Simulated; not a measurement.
The system is GdSi2Rh3, space group P6/mmm.

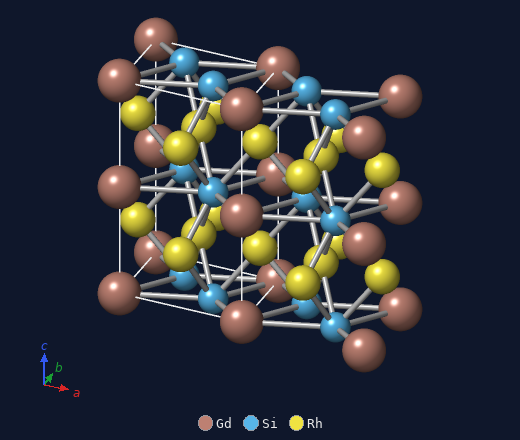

The structure (gadolinium pink, silicon blue, rhodium yellow). 2×1×1 cells are drawn. Some periodic images of atoms are drawn too.

The structure is hexagonal, space group P6/mmm (No. 191). The conventional cell has a = 5.513 Å, b = 5.513 Å, c = 3.649 Å, α = 90.00°, β = 90.00°, γ = 120.00°. Nearest to Gd lie 6 Si at 3.18 Å and 12 Rh at 3.31 Å. Si has 6 Rh at 2.42 Å and 3 Gd at 3.18 Å and 3 Si at 3.18 Å nearest. Rh has 4 Si at 2.42 Å and 4 Rh at 2.76 Å and 4 Gd at 3.31 Å nearest. Farther neighbours are not listed.

```
Gd Si Rh
1.0
     5.51299    0.00000    0.00000
    -2.75650    4.77439    0.00000
     0.00000    0.00000    7.29787
Gd Si Rh
2 4 6
Cartesian
  0.0000 0.0000 0.0000
  0.0000 0.0000 3.6489
  2.7565 1.5915 0.0000
  2.7565 1.5915 3.6489
  0.0000 3.1829 0.0000
  0.0000 3.1829 3.6489
  2.7565 0.0000 1.8245
  2.7565 0.0000 5.4734
  -1.3782 2.3872 1.8245
  -1.3782 2.3872 5.4734
  1.3782 2.3872 1.8245
  1.3782 2.3872 5.4734
```

Level of theory: PBEsol with U = 6 eV on Gd f; plane-wave spin-polarised DFT, collinear, default PAW files, self-consistent single point. Run with cutoff 420 eV, 8×8×5 k-mesh, Fermi-Dirac occupations, smearing width 0.05 eV, search for lower states off, initial order antiferro q=(0,0,1/2) +-, supercell matrix ([1, 0, 0], [0, 1, 0], [0, 0, 2]), start orbitals atoms, starting moments 7 -7 0 0 0 0 0 0 0 0 0 0 μB. Functional: PBEsol with U = 6 eV on Gd f. The cell is a computed entry of a database, at its computed volume; whether it is the phase that this substance takes at low temperature was not checked, so the results belong to this structure alone. The program's own search for lower states was off in the run that this rests on. The 4f shell is half filled, so it carries no orbital moment to first order.

What does the calculation give for the site moment?

By Hund's rule a half-filled 4f shell holds seven parallel spins, so Gd carries about 7 μB. Opposed moments of equal size cancel, so the cell has no net moment. Symmetry leaves 3 kinds of site among the 12 atoms, and equivalent atoms carry values of equal size. Of the site moment by atom, the largest in size is 7.07 μB, on Gd1.

Site moment by atom:

```
atom  site moment (μB)
 Gd1              7.07
 Gd2             -7.07
 Si3              0.00
 Si4              0.00
 Si5              0.00
 Si6              0.00
 Rh7              0.00
 Rh8              0.00
 Rh9              0.00
Rh10              0.00
Rh11              0.00
Rh12              0.00
```

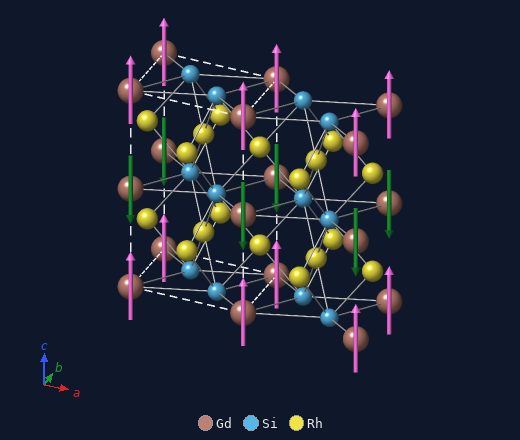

Site moment as arrows, the longest 7.07 μB. Up and down stand for the sign. Arrows give size and sign along the axis of quantisation, drawn up and down the page. The two directions have two colours. 2×1×1 cells are drawn.

The run (SCF, PBEsol+U, spin-polarised, GdSi2Rh3, 12 atoms, k-mesh 8×8×5, cutoff 420 eV) took 11 s on 4 threads of Arm Neoverse V2, shared host.

[Logs and program files are shortened in this print: banners, set-up blocks, solver, clock and traceback lines can be left out without a mark of their own.]

[Logs are printed without paths, hosts, clocks, repeated set-up lines and the standing remarks that a program may print on its own settings, such as how far it seeks lower states.]

[Hosts, paths, dates, database ids (printed as entryN), source tags and the programs' standing remarks are cut or masked in the printed files.]

[Where a cell is said to come from a database of computed structures, the database is the Materials Project.]
